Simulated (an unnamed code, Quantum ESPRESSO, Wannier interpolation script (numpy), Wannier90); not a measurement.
# FePt: Hall response at cheaper and tighter settings

Cheaper and tighter settings are run for FePt. Which results move, and what do they cost?

Program: the unnamed code. Level of theory: PBE, plane waves, spinors with spin–orbit coupling; Wannier interpolation. Results are calculated unless marked as measured.

**What experiment says.** Anomalous Hall conductivity: 1267 S/cm in size; the part that does not scale with the conductivity (intrinsic and side jump) in epitaxial L1₀ films, from K. M. Seemann et al., arXiv:0811.1258 (2008).

## (1) The structure

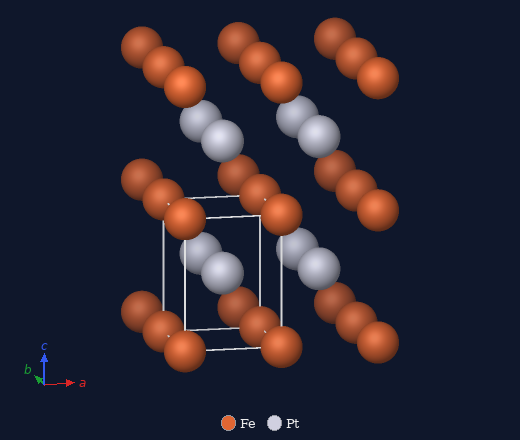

The starting structure, seen slightly off an axis (iron orange, platinum light grey). 2×2×2 cells are drawn. Some periodic images of atoms are drawn too.

The cell is taken from the Crystallography Open Database. 

## (2) SCF on spinors, the unnamed code

Anomalous and spin Hall currents need spin–orbit coupling here, so the states are spinors from the start. The run fixes the density and the energy scale for the windows of the Wannier step. With the coupling on, the direction of the moments lowers the symmetry and decides which components may be finite. A path through the zone is solved too, as a test for the model.

Starting order: parallel moments, majority spin along (0.00, 0.00, 1.00).

File input.yaml:

```yaml
crystal:
  lattice:
    - [2.7235, 0.0, 0.0]
    - [0.0, 2.7235, 0.0]
    - [0.0, 0.0, 3.72]
  atoms:
    - { symbol: Fe, position: [0.0, 0.0, 0.0], spin: 2.8, spin_axis: [0.0, 0.0, 1.0] }
    - { symbol: Pt, position: [0.5, 0.5, 0.5] }
kpoints:
  mp_grid: { grid: [6, 6, 5] }
  band_path:
    path:
      - [0.0, 0.0, 0.0]
      - [0.0, 0.5, 0.0]
      - [0.5, 0.5, 0.0]
      - [0.0, 0.0, 0.0]
      - [0.0, 0.0, 0.5]
      - [0.0, 0.5, 0.5]
    npoints: 15
scf:
  occupations: { method: fermi_dirac, width: 0.05 }
  n_extra_bands: 20
  max_iter: 120
hamiltonian:
  xc: pbe
  pseudopotentials: { kind: nc_fr }
magnetization:
  noncollinear: true
  spin_orbit: true
basis:
  ecutwfc: 860.0
output:
  write_bands: true
  eigenvalues: true
checkpoint:
  write: ck
```

Started as:

```bash
$ dft run input.yaml --threads 16 --pin off --max-ram 30720MiB --backend cpu --events-out ev --progress --plain --runs-dir out
```

Numbers of over 12 decimals in the logs are rounded to 6 here.

The program printed:

```text
Warning: basis.ecutwfc = 860 eV is below the records' recommended 1224.512381 eV, and the density's cutoff is lower with it unless basis.ecutrho_ratio is high enough to keep the records' density cutoff: compare with a run at a higher cutoff
scf.n_extra_bands = 20 over 34 filled bands (N_el = 34.0): the run solves 54 bands
Engine: dft, x86_64-unknown-linux-gnu
Pseudopotentials: kind: nc_fr
[...]
k-point 0: bands = [... 30 lower, 20.0107, 20.1161, 20.2268, 20.6262, 21.4795, 22.4612, 22.6126, 22.6968, ... 16 higher]
  k-point 1: bands = [... 30 lower, 19.5788, 19.8983, 20.1554, 20.3719, 20.8740, 20.8960, 21.6813, 22.0836, ... 16 higher]
  k-point 2: bands = [... 30 lower, 18.9386, 19.0035, 19.1210, 19.4088, 20.0645, 20.2682, 21.0821, 21.3740, ... 16 higher]
  k-point 29: bands = [... 30 lower, 19.7320, 20.0644, 21.2733, 21.6062, 21.8084, 22.6856, 25.9653, 26.8074, ... 16 higher]
[key lines of the parts left out:]
SCF converged after 14 iterations
Magnetization: |M| = 3.3423 μB,  M = (-0.0000, +0.0000, +3.3423) μB
Free energy (F): -6969.132305 eV
Fermi energy:    20.779169 eV
```

Run time: 3.4 s. Hardware: 16 threads of Intel Xeon 6975P-C (Granite Rapids), shared host; peak memory 1.2 GiB.

Numbers from this step:

- Fermi energy: 20.78 eV
- magnetization: 3.342 μB

The run ends ferromagnetic, in the typed pattern.

The cutoff lies under the one recommended for these potentials, to save time; total energies need not be converged at it.

## (3) Overlaps and projections

Hall sums need up to millions of k-points, far too many to solve directly. Wannier functions carry the Hamiltonian from a coarse mesh to any point. States in the frozen window are kept exactly on the mesh, and the wide outer window gives the s and p orbitals states to project on.

Trial orbitals: Fe 4s, Fe 4p, Fe 3d, Pt 6s, Pt 6p and Pt 5d (36 spinor functions). The windows are counted from the Fermi energy of the run before: outer to 43.2 eV above it, frozen to 2.0 eV.

input.yaml, the sections that differ from step 2:

```yaml
kpoints:
  mp_grid: { grid: [6, 6, 5] }
checkpoint:
  read: ck
  post_process_only: true
output:
  wannier:
    kmesh: [4, 4, 3]
    projections:
      - { species: Fe, l: s, shell: 4 }
      - { species: Fe, l: p, shell: 4 }
      - { species: Fe, l: d, shell: 3 }
      - { species: Pt, l: s, shell: 6 }
      - { species: Pt, l: p, shell: 6 }
      - { species: Pt, l: d, shell: 5 }
    seedname: w
    disentanglement: { window: [10.92, 64.03], frozen_window: [10.92, 22.78] }
# crystal, scf, hamiltonian, magnetization, basis: as in step 2
```

The program printed:

```text
[...]
Fe: the file doesn't list 4p, so it is added from the neutral free atom
Pt: the file doesn't list 6p, so it is added from the neutral free atom
[...]
Crystal: 2 atoms, lattice volume = 27.593 Å³
Basis set: ecut = 860 eV, 1593 PW (Γ)
Bands: 54, of which v1, the nominal top of the filled ones, is band 34 counted from 1 (33 counted from 0)
Symmetry: 8 space group operations + 8 with time reversal
[...]
--- Band table (eV; the first three rows and the last of 30) ---
  k-point 0: bands = [... 30 lower, 20.0107, 20.1161, 20.2268, 20.6262, 21.4795, 22.4612, 22.6126, 22.6968, ... 16 higher]
  k-point 1: bands = [... 30 lower, 19.5788, 19.8983, 20.1554, 20.3719, 20.8740, 20.8960, 21.6813, 22.0836, ... 16 higher]
  k-point 2: bands = [... 30 lower, 18.9386, 19.0035, 19.1210, 19.4088, 20.0645, 20.2682, 21.0821, 21.3740, ... 16 higher]
  k-point 29: bands = [... 30 lower, 19.7320, 20.0644, 21.2733, 21.6062, 21.8084, 22.6856, 25.9653, 26.8074, ... 16 higher]
[key lines of the parts left out:]
Magnetization: |M| = 3.3423 μB,  M = (-0.0000, -0.0000, +3.3423) μB
Free energy (F): -6969.132305 eV
Fermi energy:    20.779169 eV
```

Wall time 5.3 s (16 threads); peak memory 1.8 GiB.

The run warns that some states missed the solver's threshold; the test on the path below shows whether that reached the model.

The run wrote the overlaps, projections and energies for the next step.

## (4) Berry-phase sums

Now the model is summed over the zone. Several meshes show the convergence; the finer ones use the symmetry of the state to skip equivalent points.

A script picks the subspace from the projections, lowers the spread by a short descent, and takes spin and orbital operators from the orthonormalised projections. Pairs of states closer than 0.02 eV are damped in the spin and orbital sums (the key broadening serves the optics alone). Meshes are rounded to multiples of the Wannier mesh, and the results are averaged over the point group, which imposes its zeros and equalities. The tops of the windows are set anew from the energies on the Wannier mesh. Vectors are given as (σ_yz, σ_zx, σ_xy). The axis is that of the majority spin, which the programs print as a positive magnetization (up less down electrons); the magnetic moment of electrons points against their spin, so papers that count along it give the other sign.

File berry.in:

```
seed = w
model = projections
fermi_energy = 20.77917
temperature = 300
threads = 16
electrons = 18
moments = 0.000 0.000 2.855  0.000 0.000 0.364
meshes = 36 36 27  76 76 57  116 116 87
reduce_mesh = true
outer_window = 10.92 63.55
frozen_window = 10.92 22.78
subspace_iterations = 15
spread_steps = 150
start = atomic
broadening = 0.05
plane = -0.0 -0.5 -0.5  0 1 0  0 0 1
plane_points = 61
node_window = 0.2
node_mesh = 14
tight_binding_limit = true
bands_file = bands.tsv
path = 0 0 0  0 0.5 0  0.5 0.5 0  0 0 0  0 0 0.5  0 0.5 0.5
check_window = 1.5
```

Started as:

```bash
$ python berry.py berry.in
```

The program printed:

```text
Wannier interpolation of Berry-phase quantities

 bands 88, functions 36, k-points 48 (4 4 3), neighbours 6
 states in the outer window: 62 to 71; frozen: 20 to 24
 subspace: Omega_I = 23.8653 A^2 after 15 iterations; least singular value of the projections 6.50e-02; spread descent 150 steps; share on the trial orbitals 0.9876
 total spread 30.1515 A^2
   n      centre (A)                     spread (A^2)
   1   -0.0026   -0.5941   -0.0001     0.8663
   2    0.6301   -0.0046    0.0000     0.8911
   3   -0.0003    0.0000   -0.5856     0.8627
   4   -0.0001   -0.0003    0.6149     0.9041
   5    0.5953   -0.0023   -0.0001     0.8661
   6   -0.6300    0.0046    0.0000     0.8904
[...]
sums are averaged over 16 operations of the point group (8 with time reversal)
 Fermi level of the model for 18 electrons at 300 K: 20.7701 eV (-9 meV from the typed one)

 bands on the path within 1.5 eV of the Fermi level: miss against the run's own, r.m.s. 27.8 meV, largest 253 meV (1085 levels)
 model ready after 11 s

 anomalous Hall conductivity at the Fermi level (S/cm)
   mesh            T = 0: yz          zx          xy    |  T: yz          zx          xy       seconds   points summed
   36   36   27          0.0         0.0      -758.9  |         0.0         0.0      -777.8       6.6     34992
   76   76   57          0.0         0.0      -802.3  |         0.0         0.0      -821.1       4.4     26400
  116  116   87          0.0         0.0      -783.7  |         0.0         0.0      -784.2      18.2     86400
 mesh 36 36 27: spin Hall z:xy x:yz y:zx     341.8     844.6     253.6; orbital    1420.8    1311.3    1568.7; Nernst   0.000   0.000  -0.449
 mesh 76 76 57: spin Hall z:xy x:yz y:zx     340.5     906.0     254.6; orbital    1397.9    1314.4    1567.3; Nernst   0.000   0.000  -0.180
 mesh 116 116 87: spin Hall z:xy x:yz y:zx     341.8     900.4     251.7; orbital    1394.5    1309.6    1569.1; Nernst   0.000   0.000  -0.457
 without the off-diagonal position elements, mesh 76 76 57, at T:         0.0         0.0      -843.1
 largest part removed by the averaging on the shifted mesh 36 36 27 (noise of model and mesh): ahc 5, shc 76, ohc 14

 at the Fermi level, T = 300 K: states below 18.000, density of states 1.280 /eV a cell
 anomalous Nernst conductivity yz zx xy (A/(m K)):     0.000     0.000    -0.457
 plasma energies xx yy zz (eV):    6.534    6.534    5.706
 spin moment of the model (muB):    0.000    0.000    3.330
 orbital moment about the atoms (muB):   0.0000   0.0000   0.1341
 spin Hall conductivity ((hbar/e) S/cm); rows current, columns field
   x         0.0        0.0        0.0
             0.0        0.0      900.4
             0.0     -251.7        0.0
   y         0.0        0.0     -900.4
             0.0        0.0        0.0
           251.7        0.0        0.0
   z         0.0      341.8        0.0
          -341.8        0.0        0.0
             0.0        0.0        0.0
 orbital (atom-centred) Hall conductivity ((hbar/e) S/cm); rows current, columns field
   x         0.0        0.0        0.0
             0.0        0.0     1309.6
             0.0    -1569.1        0.0
   y         0.0        0.0    -1309.6
             0.0        0.0        0.0
          1569.1        0.0        0.0
   z         0.0     1394.5        0.0
         -1394.5        0.0        0.0
             0.0        0.0        0.0
[...]
curvature map on 61 x 61 points: largest |Omega| x y z (A^2)        0.4       20.7       66.1

 touching points of neighbouring bands within 0.2 eV: 2 found (2 s; the search isn't exhaustive)
    k (fractional)              lower band  E-EF (eV)  Chern number
  -0.4229   0.3732   0.0000       16      -0.047 line or unresolved
   0.0000   0.0000   0.2174       19       0.043       -1

 done after 48 s
```

Wall time 48 s (16 threads); peak memory 0.31 GiB.

The model follows the run's bands within 1.5 eV of the Fermi energy to 28 meV r.m.s. and 253 meV at worst, inside the 50 and 400 meV that were set as limits.

On the meshes from coarse to fine the Hall conductivity along the spin axis at 300 K reads -778, -821 and -784 S/cm. The last step changes it by about 5 %.

On the meshes from coarse to fine the spin Hall component z:xy at 300 K reads 342, 340 and 342 (hbar/e) S/cm. The last step changes it by under 1 %, so at the Fermi energy the sum has settled for this model.

T = 300 K, mesh [116, 116, 87]. Anomalous Hall conductivity, xy against shift of the Fermi energy, zero at the neutral filling:

| shift of the Fermi energy (eV) | anomalous Hall conductivity, xy (S/cm) |
| --- | --- |
| -1.50 | -1099 |
| -1.25 | -1288 |
| -1.00 | -1925 |
| -0.75 | -1994 |
| -0.50 | -1429 |
| -0.25 | -991 |
| 0.00 | -784 |
| 0.25 | -653 |
| 0.50 | 25 |
| 0.75 | 12.7 |
| 1.00 | 71.8 |
| 1.25 | 1250 |
| 1.50 | 633 |

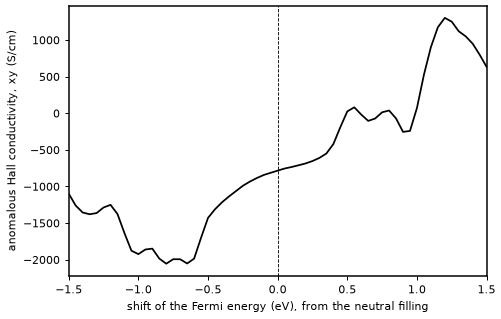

Anomalous Hall conductivity, xy, plotted against shift of the Fermi energy.

T = 300 K, mesh [116, 116, 87]. Spin Hall conductivity, z:xy against shift of the Fermi energy, zero at the neutral filling:

| shift of the Fermi energy (eV) | spin Hall conductivity, z:xy ((hbar/e) S/cm) |
| --- | --- |
| -1.50 | 414 |
| -1.25 | 742 |
| -1.00 | 665 |
| -0.75 | 700 |
| -0.50 | 837 |
| -0.25 | 460 |
| 0.00 | 342 |
| 0.25 | 312 |
| 0.50 | 405 |
| 0.75 | 471 |
| 1.00 | 545 |
| 1.25 | 646 |
| 1.50 | 591 |

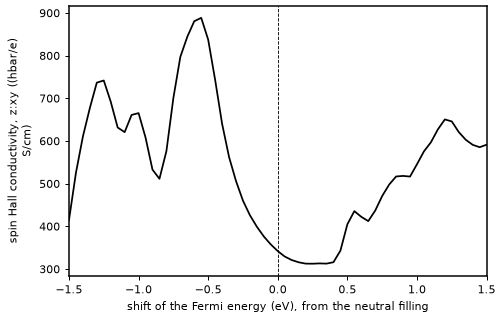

Spin Hall conductivity, z:xy against shift of the Fermi energy.

## (5) SCF on spinors, the unnamed code

The chain is run anew with the cutoff, the self-consistent mesh, the Wannier mesh and the top of the frozen window raised together, so their effects aren't told apart.

Starting order: parallel moments, majority spin along (0.00, 0.00, 1.00).

input.yaml, the sections that differ from step 3:

```yaml
kpoints:
  mp_grid: { grid: [8, 8, 6] }
  band_path:
    path:
      - [0.0, 0.0, 0.0]
      - [0.0, 0.5, 0.0]
      - [0.5, 0.5, 0.0]
      - [0.0, 0.0, 0.0]
      - [0.0, 0.0, 0.5]
      - [0.0, 0.5, 0.5]
    npoints: 15
basis:
  ecutwfc: 980.0
output:
  write_bands: true
  eigenvalues: true
checkpoint:
  write: ck
# crystal, scf, hamiltonian, magnetization: as in step 3
```

Started as:

```bash
$ dft run input.yaml --threads 16 --pin off --max-ram 30720MiB --backend cpu --events-out ev --progress --plain --runs-dir out
```

The program printed:

```text
[...]
Crystal: 2 atoms, lattice volume = 27.593 Å³
Basis set: ecut = 980 eV, 1907 PW (Γ)
Bands: 54, of which v1, the nominal top of the filled ones, is band 34 counted from 1 (33 counted from 0)
Symmetry: 8 space group operations + 8 with time reversal
[...]
k-points: 60 of 384 (time reversal used)
[...]
k-point 0: bands = [... 30 lower, 19.9926, 20.1445, 20.2399, 20.6189, 21.4630, 22.4207, 22.5460, 22.6601, ... 16 higher]
  k-point 1: bands = [... 30 lower, 19.6483, 19.9846, 20.1893, 20.4261, 21.1182, 21.3476, 21.8889, 22.1698, ... 16 higher]
  k-point 2: bands = [... 30 lower, 19.2569, 19.2696, 19.5425, 19.5760, 20.1016, 20.2867, 21.1958, 21.5480, ... 16 higher]
  k-point 59: bands = [... 30 lower, 19.4808, 19.5554, 21.2822, 21.6203, 21.6886, 22.5847, 26.5475, 27.3061, ... 16 higher]
[key lines of the parts left out:]
SCF converged after 13 iterations
Magnetization: |M| = 3.3585 μB,  M = (-0.0000, +0.0000, +3.3585) μB
Free energy (F): -6970.210469 eV
Fermi energy:    20.689372 eV
```

Run time: 6 s. Hardware: 16 threads; peak memory 1.5 GiB; 83 s of CPU time.

Numbers from this step:

- Fermi energy: 20.69 eV
- magnetization: 3.359 μB

The run ends ferromagnetic, in the typed pattern.

Against the run before, the free energy moves by -539 meV an atom.

## (6) Wannier functions

The Wannier step is made anew for this run.

Trial orbitals: Fe 4s, Fe 4p, Fe 3d, Pt 6s, Pt 6p and Pt 5d (36 spinor functions). The windows are counted from the Fermi energy of the run before: outer to 43.2 eV above it, frozen to 3.0 eV.

input.yaml, the sections that differ from step 5:

```yaml
kpoints:
  mp_grid: { grid: [8, 8, 6] }
checkpoint:
  read: ck
  post_process_only: true
output:
  wannier:
    kmesh: [5, 5, 4]
    projections:
      - { species: Fe, l: s, shell: 4 }
      - { species: Fe, l: p, shell: 4 }
      - { species: Fe, l: d, shell: 3 }
      - { species: Pt, l: s, shell: 6 }
      - { species: Pt, l: p, shell: 6 }
      - { species: Pt, l: d, shell: 5 }
    seedname: w
    disentanglement: { window: [10.92, 63.94], frozen_window: [10.92, 23.69] }
# crystal, scf, hamiltonian, magnetization, basis: as in step 5
```

The program printed:

```text
[...]
Fe: the file doesn't list 4p, so it is added from the neutral free atom
Pt: the file doesn't list 6p, so it is added from the neutral free atom
[...]
Crystal: 2 atoms, lattice volume = 27.593 Å³
Basis set: ecut = 980 eV, 1907 PW (Γ)
Bands: 54, of which v1, the nominal top of the filled ones, is band 34 counted from 1 (33 counted from 0)
Symmetry: 8 space group operations + 8 with time reversal
[...]
--- Band table (eV; the first three rows and the last of 60) ---
  k-point 0: bands = [... 30 lower, 19.9926, 20.1445, 20.2399, 20.6189, 21.4630, 22.4207, 22.5460, 22.6601, ... 16 higher]
  k-point 1: bands = [... 30 lower, 19.6483, 19.9846, 20.1893, 20.4261, 21.1182, 21.3476, 21.8889, 22.1698, ... 16 higher]
  k-point 2: bands = [... 30 lower, 19.2569, 19.2696, 19.5425, 19.5760, 20.1016, 20.2867, 21.1958, 21.5480, ... 16 higher]
  k-point 59: bands = [... 30 lower, 19.4808, 19.5554, 21.2822, 21.6203, 21.6886, 22.5847, 26.5475, 27.3061, ... 16 higher]
[key lines of the parts left out:]
Magnetization: |M| = 3.3585 μB,  M = (-0.0000, +0.0000, +3.3585) μB
Free energy (F): -6970.210469 eV
Fermi energy:    20.689372 eV
```

Wall time 9.7 s (16 threads); peak memory 2.4 GiB.

The run warns that some states missed the solver's threshold; the test on the path below shows whether that reached the model.

The run wrote the overlaps, projections and energies for the next step.

(Part 1 of 2 ends here.)

[Logs and program files are shortened in this print: banners, set-up blocks, solver, clock and traceback lines can be left out without a mark of their own.]

[Logs are printed without paths, hosts, clocks, repeated set-up lines and the standing remarks that a program may print on its own settings, such as how far it seeks lower states.]

[Hosts, paths, dates, database ids (printed as entryN), source tags and the programs' standing remarks are cut or masked in the printed files.]

[Where a cell is said to come from a database of computed structures, the database is the Materials Project.]

[Lattice constants of own cells that a recipe calls measured were typed without a cited source.]

[This study's Quantum ESPRESSO runs used version 7.5.]
